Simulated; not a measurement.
## Optical response of a layer of SnS2 (model structure)

A sheet has no bulk dielectric constant, so the results for SnS2 (model structure) are given per area. The structure is a model built here, which may or may not match a known phase.

Program: an electronic-structure code. Level of theory: DFT, PBE, plane-wave PAW, default files, scalar-relativistic, independent-particle optical response without local fields. Results are calculated unless marked as measured.

### 1. Starting point

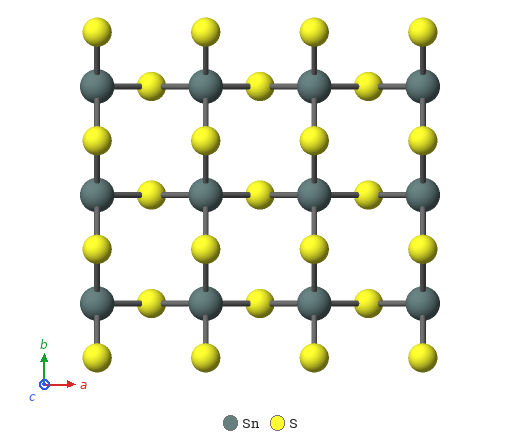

Start, viewed from above; tin teal, sulfur yellow. 3×3×1 cells are drawn. Some periodic images of atoms are drawn too.

The cell holds 3 atoms: 1 Sn and 2 S. Its edges and angles: a = 3.668 Å, b = 3.668 Å, c = 29.711 Å, α = 90.0°, β = 90.0°, γ = 90.0°. All Ge replaced by Sn in a single layer of GeS2. Vacuum lies along c. The height across the vacuum is the one that the program set for its solve, not the one typed.

### 2. Relaxation

Spectra hang on bond lengths, so the cell is first brought to its minimum.

This step: DFT, PBE, plane-wave PAW, default files, scalar-relativistic, relaxation.

Contents of input.yaml:

```yaml
crystal:
  lattice:
    - [3.66805766, 0.0, 0.0]
    - [0.0, 3.66805766, 0.0]
    - [0.0, 0.0, 18.80997154]
  atoms:
    - { symbol: Sn, position: [0.0, 0.5, 0.5] }
    - { symbol: S, position: [0.0, 0.0, 0.57856416] }
    - { symbol: S, position: [0.5, 0.5, 0.42143584] }
  periodic: [true, true, false]
kpoints:
  mp_grid: { grid: [7, 7, 1] }
scf:
  occupations: { method: fermi_dirac, width: 0.05 }
hamiltonian:
  xc: pbe
  pseudopotentials: { kind: paw }
output:
  forces: true
  stress: true
relax:
  f_tol: 0.02
  max_steps: 50
  cell: {}
```

The run is started by

```bash
dft run input.yaml --threads 4 --pin off --max-ram 8192MiB --backend cpu --events-out ev --progress --plain --runs-dir out
```

Numbers of over 12 decimals in the logs are rounded to 6 here.

The log of the run:

```text
Warning: crystal.periodic: the lattice vector that does not repeat stood 0.000° off the slab's normal, 18.810 Å along it as the deck builds it. The run solves the slab on a vector along the normal, 29.711 Å long, with every atom where it was (on the deck's vector they left 15.85 Å outside them, and the widest stretch free of ions among them is 1.48 Å). A fractional position that the run reports is one of the run's ce [...]
crystal.periodic: the lattice vector that does not repeat stood 0.000° off the slab's normal, 18.810 Å along it as the deck builds it. The run solves the slab on a vector along the normal, 29.711 Å long, with every atom where it was (on the deck's vector they left 15.85 Å outside them, and the widest stretch free of ions among them is 1.48 Å). A fractional position that the run reports is one of the run's cell, which [...]
Engine: dft, x86_64-unknown-linux-gnu
Pseudopotentials: kind: paw
Pseudopotential: Sn, paw, valence charge 14, recommended cutoff 420 eV (normal), Sn.paw
Pseudopotential: S, paw, valence charge 6, recommended cutoff 420 eV (normal), S.paw
Functional definition: PBE
  parameter kappa = 0.804
  parameter beta = 0.066725
  exchange = pbe_x(kappa = kappa, mu = beta*pi^2/3)
  correlation = pbe_c(beta = beta)
Crystal: 3 atoms, lattice volume = 399.753 Å³
Basis set: ecut = 420 eV, 7819 PW (Γ), exchange–correlation on 50×50×400 points (8 copies of the dense FFT grid, shifted against one another)
Bands: 17, of which v1, the nominal top of the filled ones, is band 13 counted from 1 (12 counted from 0)
Symmetry: 8 space group operations
Space group: P-4m2 (ITA 115), of the structure as read, at distance tolerance 7.4e-5 Å
k-points: 10 of 49
Non-local potential: Sn, projectors of the file, l = 0: 2, l = 1: 2, l = 2: 2, l = 3: 2
Non-local potential: S, projectors of the file, l = 0: 2, l = 1: 2, l = 2: 2
PAW form: soft (Blöchl's): semilocal exchange-correlation on the pseudo side does not see the compensation charge
PAW one-centre angular grid: Sn, 590 points (default); XC on 64 Gauss nodes
PAW one-centre angular grid: S, 110 points (default); XC on 64 Gauss nodes
Initial density: superposition of atomic densities (neutral atoms: chi_scale 0, normalization atom), corrected by the library's trained network
Initial wavefunctions: pseudopotential atomic-orbital guess
Functional: x = pbe(κ = 0.804, μ = 0.219515), c = pbe(β = 0.066725)
SCF iter   1: F=—  HF=-7829.055153 eV  |F-HF|=—  |Δ(HF+E_count)|=         —  Δρ=6.32e-4  dr2=2.54e-3  ethr=1.77e-3  ⟨swp⟩=12.7  Hψ=1549  notcnv=0
preconditioner: auto → Resta (q_TF=auto, 1.730 Å⁻¹)  ε∞=1.6  [insulator: Δε(μ)=1.820 eV  Ē_g=9.777 eV  σ=0.050 eV  W_gap=1.00  n_scr=28 (ndim 8)  ℏωp=7.4 eV  f_vac=0.777  D(μ)=0.00/eV (n_scr^D=0)  ε∞_Penn≈1.6  vacuum switching on, ρ_ref=6.9e-3 e/Å³]
SCF iter   2: F=—  HF=-7829.055397 eV  |F-HF|=—  |Δ(HF+E_count)|=   2.44e-4  Δρ=3.26e-4  dr2=4.62e-4  ethr=9.78e-6  ⟨swp⟩=3.7  Hψ=500  notcnv=0
SCF iter   3: F=—  HF=-7829.056004 eV  |F-HF|=—  |Δ(HF+E_count)|=   6.08e-4  Δρ=1.27e-4  dr2=8.25e-5  ethr=1.78e-6  ⟨swp⟩=2.3  Hψ=274  notcnv=0
SCF iter   4: F=—  HF=-7829.056256 eV  |F-HF|=—  |Δ(HF+E_count)|=   2.51e-4  Δρ=4.23e-5  dr2=1.49e-5  ethr=3.17e-7  ⟨swp⟩=3.9  Hψ=407  notcnv=0
SCF iter   5: F=—  HF=-7829.056264 eV  |F-HF|=—  |Δ(HF+E_count)|=   7.78e-6  Δρ=1.55e-5  dr2=1.01e-6  ethr=5.72e-8  ⟨swp⟩=2.9  Hψ=344  notcnv=0
SCF iter   6: F=-7829.056264 eV  HF=-7829.056264 eV  |F-HF|=2.93e-8  |Δ(HF+E_count)|=   7.05e-7  Δρ=2.46e-6  dr2=3.64e-8  ethr=3.85e-10  ⟨swp⟩=5.2  Hψ=977  notcnv=0
SCF 1 converged in 6 iterations: F = -7829.056264 eV  dr2 = 3.64e-8
  greatest PAW one-centre occupation: 0.992 electrons in one spin orbital (limit 2), on the Sn atom at site 0 (counted from 0), in its partial waves of l = 2
relax step   1: F+E_penalty+E_count = -7829.05626441 eV  Δ(F+E_penalty+E_count) = +0.000e0 eV  max|allowed force component| = 1.282e0 eV/Å  Δτ_max = 0.0000 Å  P = +3.881 N/m  Ω = 399.753 Å³  fix = [c, alpha, beta]  reactions: c +0.000 N/m  (6 SCF iters, dr2 threshold 1.00e-7 eV, accepted)
Crystal: 3 atoms, lattice volume = 410.949 Å³
Basis set: ecut = 420 eV, 8051 PW (Γ), exchange–correlation on 50×50×400 points (8 copies of the dense FFT grid, shifted against one another)
Initial density: handed on by an earlier stage of this run
Initial wavefunctions: those handed on with the density
iter 1 solved again at ethr=1.56e-4 eV; its pass at ethr=3.10e-3 eV (dr2=4.05e-2 eV) is discarded
SCF iter   1: F=—  HF=-7829.218752 eV  |F-HF|=—  |Δ(HF+E_count)|=         —  Δρ=2.57e-3  dr2=4.12e-2  ethr=1.56e-4  ⟨swp⟩=2.2  Hψ=1495  notcnv=0
preconditioner: auto → Resta (q_TF=auto, 1.722 Å⁻¹)  ε∞=1.6  [insulator: Δε(μ)=1.479 eV  Ē_g=9.258 eV  σ=0.050 eV  W_gap=1.00  n_scr=28 (ndim 8)  ℏωp=7.3 eV  f_vac=0.770  D(μ)=0.00/eV (n_scr^D=0)  ε∞_Penn≈1.6  vacuum switching on, ρ_ref=6.2e-3 e/Å³]
SCF iter   2: F=—  HF=-7829.207656 eV  |F-HF|=—  |Δ(HF+E_count)|=   1.11e-2  Δρ=1.05e-3  dr2=4.06e-3  ethr=1.56e-4  ⟨swp⟩=2.3  Hψ=270  notcnv=0
SCF iter   3: F=—  HF=-7829.207552 eV  |F-HF|=—  |Δ(HF+E_count)|=   1.04e-4  Δρ=4.62e-4  dr2=7.95e-4  ethr=1.56e-5  ⟨swp⟩=2.7  Hψ=283  notcnv=0
SCF iter   4: F=—  HF=-7829.207570 eV  |F-HF|=—  |Δ(HF+E_count)|=   1.76e-5  Δρ=1.53e-4  dr2=8.10e-5  ethr=3.06e-6  ⟨swp⟩=2.1  Hψ=229  notcnv=0
SCF iter   5: F=—  HF=-7829.207487 eV  |F-HF|=—  |Δ(HF+E_count)|=   8.29e-5  Δρ=3.28e-5  dr2=3.50e-6  ethr=3.12e-7  ⟨swp⟩=2.9  Hψ=300  notcnv=0
SCF iter   6: F=-7829.207489 eV  HF=-7829.207489 eV  |F-HF|=3.13e-8  |Δ(HF+E_count)|=   2.76e-6  Δρ=5.47e-6  dr2=1.51e-7  ethr=1.15e-9  ⟨swp⟩=5.3  Hψ=973  notcnv=0
SCF 2 converged in 6 iterations: F = -7829.207489 eV  dr2 = 1.51e-7
relax step   2: F+E_penalty+E_count = -7829.20748949 eV  Δ(F+E_penalty+E_count) = -1.512e-1 eV  max|allowed force component| = 2.428e-1 eV/Å  Δτ_max = 0.1050 Å  P = +0.606 N/m  Ω = 410.949 Å³  energy of the carried Pulay correction = -5.649e-4 eV  fix = [c, alpha, beta]  reactions: c +0.000 N/m  (6 SCF iters, dr2 threshold 3.00e-7 eV, accepted)
Crystal: 3 atoms, lattice volume = 421.066 Å³
Basis set: ecut = 420 eV, 8187 PW (Γ), exchange–correlation on 50×50×400 points (8 copies of the dense FFT grid, shifted against one another)
iter 1 solved again at ethr=1.38e-5 eV; its pass at ethr=3.10e-3 eV (dr2=3.60e-3 eV) is discarded
SCF iter   1: F=—  HF=-7829.226337 eV  |F-HF|=—  |Δ(HF+E_count)|=         —  Δρ=9.08e-4  dr2=3.81e-3  ethr=1.38e-5  ⟨swp⟩=3.1  Hψ=1506  notcnv=0
preconditioner: auto → Resta (q_TF=auto, 1.715 Å⁻¹)  ε∞=1.6  [insulator: Δε(μ)=1.446 eV  Ē_g=9.289 eV  σ=0.050 eV  W_gap=1.00  n_scr=28 (ndim 8)  ℏωp=7.2 eV  f_vac=0.774  D(μ)=0.00/eV (n_scr^D=0)  ε∞_Penn≈1.6  vacuum switching on, ρ_ref=6.3e-3 e/Å³]
SCF iter   2: F=—  HF=-7829.225443 eV  |F-HF|=—  |Δ(HF+E_count)|=   8.94e-4  Δρ=4.14e-4  dr2=6.52e-4  ethr=1.38e-5  ⟨swp⟩=2.6  Hψ=249  notcnv=0
SCF iter   3: F=—  HF=-7829.225346 eV  |F-HF|=—  |Δ(HF+E_count)|=   9.65e-5  Δρ=1.53e-4  dr2=1.92e-4  ethr=2.51e-6  ⟨swp⟩=3.3  Hψ=323  notcnv=0
SCF iter   4: F=—  HF=-7829.225207 eV  |F-HF|=—  |Δ(HF+E_count)|=   1.39e-4  Δρ=3.70e-5  dr2=3.97e-6  ethr=7.37e-7  ⟨swp⟩=2.3  Hψ=240  notcnv=0
SCF iter   5: F=-7829.225209 eV  HF=-7829.225209 eV  |F-HF|=4.25e-8  |Δ(HF+E_count)|=   1.97e-6  Δρ=6.48e-6  dr2=1.60e-7  ethr=1.15e-9  ⟨swp⟩=5.8  Hψ=962  notcnv=0
SCF 3 converged in 5 iterations: F = -7829.225209 eV  dr2 = 1.60e-7
relax step   3: F+E_penalty+E_count = -7829.22520927 eV  Δ(F+E_penalty+E_count) = -1.772e-2 eV  max|allowed force component| = 3.001e-2 eV/Å  Δτ_max = 0.0343 Å  P = +0.242 N/m  Ω = 421.066 Å³  energy of the carried Pulay correction = -1.062e-3 eV  fix = [c, alpha, beta]  reactions: c +0.000 N/m  (5 SCF iters, dr2 threshold 3.00e-7 eV, accepted)
[...]
relax step   4: F+E_penalty+E_count = -7829.22646278 eV  Δ(F+E_penalty+E_count) = -1.254e-3 eV  max|allowed force component| = 3.136e-3 eV/Å  Δτ_max = 0.0099 Å  P = -0.014 N/m  Ω = 425.973 Å³  energy of the carried Pulay correction = -1.299e-3 eV  fix = [c, alpha, beta]  reactions: c -0.000 N/m  (5 SCF iters, dr2 threshold 8.75e-8 eV, accepted)
Basis set: ecut = 420 eV, 8307 PW (Γ), exchange–correlation on 54×54×400 points (8 copies of the dense FFT grid, shifted against one another)
Initial wavefunctions: pseudopotential atomic-orbital guess (no wavefunctions were taken with the density)
iter 1 solved again at ethr=1.39e-6 eV; its pass at ethr=3.10e-3 eV (dr2=3.60e-4 eV) is discarded
SCF iter   1: F=—  HF=-7829.227759 eV  |F-HF|=—  |Δ(HF+E_count)|=         —  Δρ=2.47e-5  dr2=4.64e-7  ethr=1.39e-6  ⟨swp⟩=3.9  Hψ=2058  notcnv=0
eigensolver tolerance schedule: the retry pair's looser diagonalisation over-reported the residual by 775.10 of it (diagonalisation noise at 0.53 of the residual, at the tolerance the schedule requests for it); recorded, not acted on — ethr = c·dr2/N_el stays at c = 1.0e-1
preconditioner: auto → Resta (q_TF=auto, 1.712 Å⁻¹)  ε∞=1.6  [insulator: Δε(μ)=1.440 eV  Ē_g=9.277 eV  σ=0.050 eV  W_gap=1.00  n_scr=28 (ndim 8)  ℏωp=7.2 eV  f_vac=0.774  D(μ)=0.00/eV (n_scr^D=0)  ε∞_Penn≈1.6  vacuum switching on, ρ_ref=6.2e-3 e/Å³]
SCF iter   2: F=—  HF=-7829.227662 eV  |F-HF|=—  |Δ(HF+E_count)|=   9.69e-5  Δρ=1.17e-5  dr2=8.98e-8  ethr=1.79e-9  ⟨swp⟩=4.6  Hψ=510  notcnv=0
SCF iter   3: F=—  HF=-7829.227665 eV  |F-HF|=—  |Δ(HF+E_count)|=   2.91e-6  Δρ=3.39e-6  dr2=7.97e-9  ethr=3.45e-10  ⟨swp⟩=2.1  Hψ=260  notcnv=0
SCF iter   4: F=—  HF=-7829.227665 eV  |F-HF|=—  |Δ(HF+E_count)|=   4.96e-7  Δρ=3.23e-7  dr2=9.36e-10  ethr=3.07e-11  ⟨swp⟩=3.4  Hψ=364  notcnv=0
SCF iter   5: F=—  HF=-7829.227665 eV  |F-HF|=—  |Δ(HF+E_count)|=   1.93e-9  Δρ=1.53e-7  dr2=1.38e-10  ethr=3.60e-12  ⟨swp⟩=3.2  Hψ=289  notcnv=0
SCF iter   6: F=—  HF=-7829.227665 eV  |F-HF|=—  |Δ(HF+E_count)|=   1.35e-9  Δρ=5.56e-8  dr2=1.84e-11  ethr=1.00e-12  ⟨swp⟩=1.6  Hψ=206  notcnv=0
SCF iter   7: F=-7829.227665 eV  HF=-7829.227665 eV  |F-HF|=1.09e-11  |Δ(HF+E_count)|=  4.79e-10  Δρ=8.78e-9  dr2=3.80e-13  ethr=1.00e-12  ⟨swp⟩=8.7  Hψ=957  notcnv=0
SCF 5 converged in 7 iterations: F = -7829.227665 eV  dr2 = 3.80e-13
relax step   5: F+E_penalty+E_count = -7829.22766532 eV  Δ(F+E_penalty+E_count) = -1.203e-3 eV  max|allowed force component| = 4.204e-3 eV/Å  Δτ_max = 0.0000 Å  P = -0.015 N/m  Ω = 425.973 Å³  fix = [c, alpha, beta]  reactions: c -0.000 N/m  stress off target by 1.50e-2 N/m on what of the cell is left free  SCF on the basis re-selected at this cell (its energy is not comparable with the rows above)  (7 SCF iters)
basis re-selected at this cell: Δ(F+E_penalty+E_count) = -1.203e-3 eV, ΔP = -0.001 N/m vs the last step (what re-selecting the basis moved, of the pressure what is left beyond the Pulay correction that the steps carried, after the strain that the cell walked since its last selection, with what the two solves' SCF thresholds leave and, on support functions, any second-order correction that the steps lacked; it is no measure of the basis error at this ecutwfc). The dense FFT grid was sized anew with the basis: this SCF ran on 27×27×200 points, the steps before it on 25×25×200, so part of this shift can come from that change (see relax.cell in the input reference). [rest of the remark cut]
SCF converged after 7 iterations
Free energy (F): -7829.227665 eV
Harris-Foulkes:  -7829.227665 eV  (|F-HF|=1.09e-11)
Internal energy: -7829.227665 eV  (E = F + TS)
E sigma→0 (E₀):  -7829.227665 eV
Entropy (-TS):   -0.000000 eV (-0.000 meV/atom)
Fermi energy:    -5.376791 eV
--- Per-component energies (eV) ---
  E_band       = -453.670296
  E_kinetic    = 397.516122
  E_local      = -27400.761897  (includes V_loc(G=0)·N_el)
  E_nonlocal   = 26.593455
  E_hartree    = 13581.441718
  E_xc         = -573.514885
  E_vxc        = -266.876621  (∫ρ·V_xc dr)
  E_paw        = -5341.950561  (= ΣΔE_a)
  E_vpaw       = -373.024830  (= ΣTr[D̂ρ^β])
  E_aug_tail   = 0.000003  (compensation charges beyond the density's cutoff)
  E_ewald      = 11481.448380
  E_smearing   = -0.000000  (= −TS)
  E_closure    = 0.000000  (closes the sum)
  Σ components = -7829.227665   (vs F -7829.227665, Δ=0.00e0)
--- Forces (eV/Å), atoms counted from 1 ---
  atom   1  Sn     0.00000000    -0.00000000    -0.00000000
  atom   2  S      0.00000000     0.00000000    -0.00420392
  atom   3  S      0.00000000    -0.00000000     0.00420392
  max |Σ_I F_I| component: 1.13e-16 eV/Å
--- 2D stress c σ (N/m, compression-positive) ---
       -0.015041       0.000000       0.000000
        0.000000      -0.015041      -0.000000
        0.000000      -0.000000      -0.000000
  P = ½ c Tr σ = -0.0150 N/m
--- Relaxed structure (4 steps of the walk, 4 accepted, 1 SCFs on fresh bases) ---
  F+E_penalty+E_count = -7829.22766532 eV   max|allowed force component| = 4.204e-3 eV/Å   (the final SCF, on the basis selected at the relaxed cell)
  cell:  # Å, volume = 425.9729 Å³
    - [3.786441, 0.0, 0]
    - [0.0, 3.786441, 0.0]
    - [0, 0.0, 29.711158]
  atoms:
    - { symbol: Sn, position: [0, 0.5, 0.316547] }
    - { symbol: S, position: [0, 0.0, 0.368334] }
    - { symbol: S, position: [0.5, 0.5, 0.264761] }
```

The job ended after 6.7 s (4 threads of Intel Xeon 6975P-C (Granite Rapids), shared host; peak memory 0.64 GiB; 23 s of CPU time).

With the open boundary the program solves in a cell lengthened to 29.7 Å along the normal; volumes below are of that cell.

The steps of the relaxation:

| step | energy less that of the first step (eV) | largest force component (eV/Å) | volume (Å³) |
| --- | --- | --- | --- |
| 1 | 0.0000 | 1.2818 | 399.75 |
| 2 | -0.1512 | 0.2428 | 410.95 |
| 3 | -0.1689 | 0.0300 | 421.07 |
| 4 | -0.1702 | 0.0031 | 425.97 |
| 5* | -0.1714 | 0.0042 | 425.97 |

Relaxation steps marked * repeat the geometry before them on a plane-wave basis chosen anew for their cell, so energy and pressure can jump there.

Forces are held to the 8 operations that the run works with; a distortion that breaks them can't arise in this run.

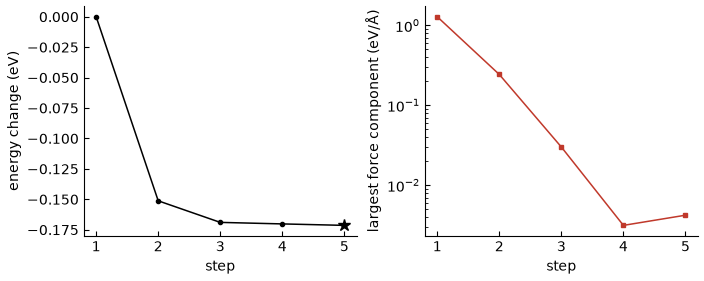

Energy and largest force along the relaxation. Stars mark steps on a basis chosen anew.

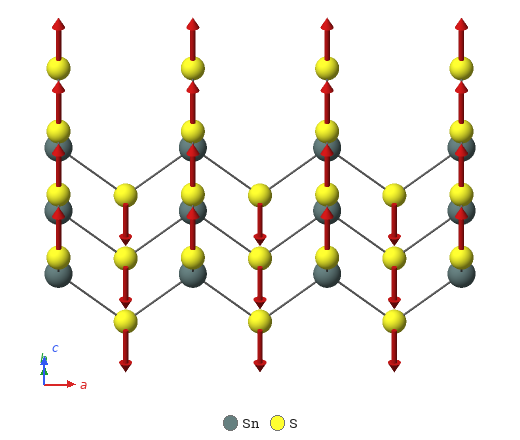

Displacements in the relaxation, exaggerated, measured against the changing cell; the longest in the cell stands for 0.06 Å. 3×3×1 cells are drawn. Some periodic images of atoms are drawn too.

| cell as run | before | after | change |
| --- | --- | --- | --- |
| a (Å) | 3.668 | 3.786 | +3.2 % |
| b (Å) | 3.668 | 3.786 | +3.2 % |

The atoms that moved most (Å, along periodic axes as changes of fractional coordinates times the final cell, across vacuum about the mean position):

| atom | dx | dy | dz | length |
| --- | --- | --- | --- | --- |
| S2 | 0.000 | 0.000 | 0.061 | 0.061 |
| S3 | 0.000 | 0.000 | -0.061 | 0.061 |

The relaxed structure:

```xyz
3
Lattice="3.7864 0.0000 0.0000 0.0000 3.7864 0.0000 0.0000 0.0000 29.7112" Properties=species:S:1:pos:R:3
Sn    0.0000    1.8932    9.4050
S     0.0000    0.0000   10.9436
S     1.8932    1.8932    7.8663
```

The relaxation ends with a largest force component of 0.0042 eV/Å.

### 3. Ground state and bands

First the ground state: is it a metal or has it a gap?

This step: DFT, PBE, plane-wave PAW, default files, scalar-relativistic, ground state.

The cell differs from the one that the last finished run ended in (c 29.711 → 18.080 Å).

Contents of input.yaml:

```yaml
crystal:
  lattice:
    - [3.7864411339, 0.0, 0.0]
    - [0.0, 3.7864411339, 0.0]
    - [0.0, 0.0, 18.08]
  atoms:
    - { symbol: Sn, position: [0.0, 0.5, 0.5] }
    - { symbol: S, position: [0.0, 0.0, 0.5851019182] }
    - { symbol: S, position: [0.5, 0.5, 0.4148980818] }
kpoints:
  mp_grid: { grid: [7, 7, 1] }
  band_path:
    path: [[0.5, 0.5, 0.0], [0.0, 0.0, 0.0], [0.0, 0.5, 0.0], [0.5, 0.5, 0.0]]
    npoints: 20
scf:
  occupations: { method: fermi_dirac, width: 0.05 }
  n_extra_bands: 7
hamiltonian:
  xc: pbe
  pseudopotentials: { kind: paw }
output:
  forces: true
  stress: true
  populations: true
  write_bands: true
```

The log of the run:

```text
[...]
Crystal: 3 atoms, lattice volume = 259.215 Å³
Basis set: ecut = 420 eV, 5021 PW (Γ), exchange–correlation on 54×54×250 points (8 copies of the dense FFT grid, shifted against one another)
Bands: 20, of which v1, the nominal top of the filled ones, is band 13 counted from 1 (12 counted from 0)
Symmetry: 8 space group operations
[...]
k-points: 10 of 49
[...]
SCF iter   1: F=—  HF=-7829.226185 eV  |F-HF|=—  |Δ(HF+E_count)|=         —  Δρ=7.53e-4  dr2=2.98e-3  ethr=1.77e-3  ⟨swp⟩=8.8  Hψ=1399  notcnv=0  defer=3
[...]
SCF iter   7: F=-7829.227657 eV  HF=-7829.227657 eV  |F-HF|=5.09e-9  |Δ(HF+E_count)|=   4.16e-8  Δρ=6.67e-7  dr2=1.95e-9  ethr=3.16e-10  ⟨swp⟩=6.0  Hψ=871  notcnv=0
SCF 1 converged in 7 iterations: F = -7829.227657 eV  dr2 = 1.95e-9
[...]
NSCF: frozen V_eff on 61 k-points
SCF converged after 7 iterations
an eigenvalue changed by more than its tolerance at an iteration that met the thresholds in force, so the SCF went on 1 time: the last check found none over its tolerance
Free energy (F): -7829.227657 eV
[...]
Internal energy: -7829.227657 eV  (E = F + TS)
E sigma→0 (E₀):  -7829.227657 eV
Entropy (-TS):   -0.000000 eV (-0.000 meV/atom)
Fermi energy:    -1.961177 eV
[...]
--- Forces (eV/Å), atoms counted from 1 ---
  atom   1  Sn     0.00000000     0.00000000    -0.00000000
  atom   2  S      0.00000000     0.00000000    -0.00420536
  atom   3  S      0.00000000     0.00000000     0.00420536
  max |Σ_I F_I| component: 3.77e-16 eV/Å
--- Stress (GPa, compression-positive) ---
       -0.008318       0.000000       0.000000
        0.000000      -0.008318       0.000000
        0.000000       0.000000      -0.008189
  P = ⅓ Tr σ = -0.0083 GPa (-0.083 kbar)
--- Band table (eV; the first three rows and the last of 10) ---
  k-point 0: bands = [... 9 lower, -5.0765, -4.2330, -2.9747, -2.9747, -1.2793, -0.2459, 2.8069, 3.1119, ... 3 higher]
  k-point 1: bands = [... 9 lower, -5.0087, -4.2913, -3.3467, -2.9288, -0.9836, 0.5096, 2.3768, 3.1905, ... 3 higher]
  k-point 2: bands = [... 9 lower, -4.8497, -4.6741, -3.7820, -2.8177, -0.8474, 1.6076, 2.1121, 2.9458, ... 3 higher]
  k-point 9: bands = [... 9 lower, -5.3732, -5.2207, -4.5310, -3.8708, -0.2864, 0.9066, 0.9099, 4.0987, ... 3 higher]
--- Löwdin populations: 3 sites ---
  site symbol       q [e]
     0     Sn     13.1357
     1      S      6.3543
     2      S      6.3543
  spilling = 0.005991 (of n_electrons = 26.000000)
```

The job ended after 3.1 s (4 threads; peak memory 0.6 GiB; 11 s of CPU time).

The column dr2 measures how far the density is from self-consistency, as an energy; F and HF (Harris–Foulkes) agree once it is small.

Numbers from this step:

| Quantity | Value |
| --- | --- |
| free energy | -7829.2277 eV |
| Fermi energy | -1.961 eV |
| gap by band count | 1.440 eV |
| electrons | 26 |
| symmetry operations | 8 |
| gap on the path | 1.425 eV |
| least direct gap on the path | 1.695 eV |

There is a gap, 1.42 eV on the path, so no carriers' term is needed.

Electronic bands along the path, in eV, zero at the Fermi level; v1 is the highest filled band, c1 the lowest empty one:

| point | v4 | v3 | v2 | v1 | c1 | c2 | c3 | c4 |
| --- | --- | --- | --- | --- | --- | --- | --- | --- |
| M | -3.31 | -3.31 | -2.71 | -1.98 | 1.62 | 2.75 | 2.75 | 6.07 |
| Γ | -3.12 | -2.27 | -1.01 | -1.01 | 0.68 | 1.72 | 4.77 | 5.07 |
| X | -3.08 | -2.73 | -2.12 | -0.74 | 1.04 | 4.08 | 4.17 | 4.58 |
| M | -3.31 | -3.31 | -2.71 | -1.98 | 1.62 | 2.75 | 2.75 | 6.07 |

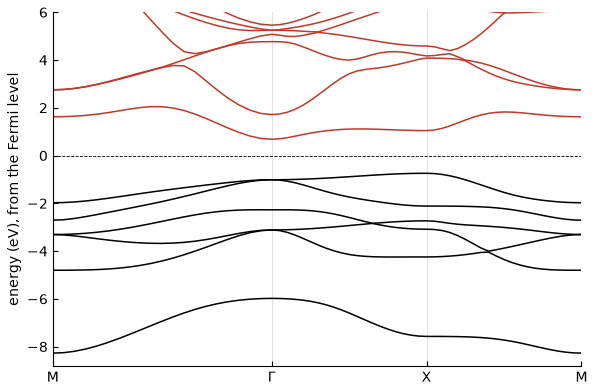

Electronic bands along the path; lines of filled and empty bands in two colours.

[end of part 1 of 2]

[Logs are printed without paths, hosts, clocks, repeated set-up lines and the standing remarks that a program may print on its own settings, such as how far it seeks lower states.]

[Hosts, paths, dates, database ids (printed as entryN), source tags and the programs' standing remarks are cut or masked in the printed files.]
